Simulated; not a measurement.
# Surface and inner atoms of Os: density of states

A free-standing slab of Os with (100) faces, 12 atomic layers thick. Computed with PBEsol (a plane-wave cutoff of 420 eV and 14 × 10 × 1 k-points). Curves are smoothed (Gaussian, σ = 0.15 eV).

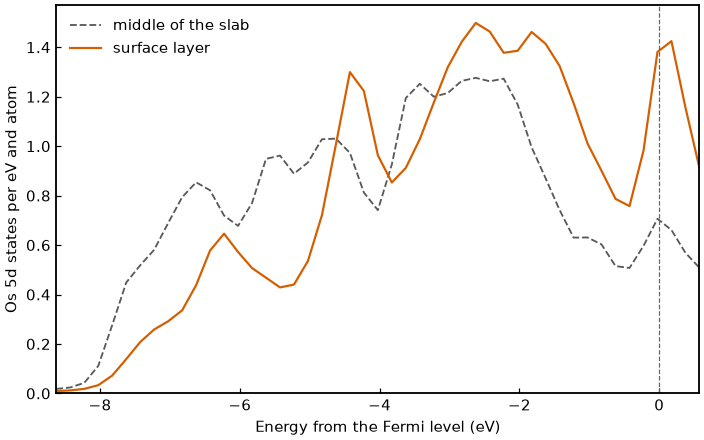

In the range drawn the filled Os 5d states of a surface atom lie at −3.10 eV on average, those of an atom in the middle of the slab at −3.84 eV. At the Fermi level the surface atom has 1.4 Os 5d states per eV, the inner one 0.70.

Spin–orbit coupling is left out; with Os it would split and shift some states. So thin a slab has no true bulk in its middle.

Cost of the run (SCF, states at listed k-points, fields at the nuclei and DOS, PBEsol, Os, 12 atoms, k-mesh 14×10×1, cutoff 420 eV): 67 s of wall time on 4 threads of Arm Neoverse V1, shared host.
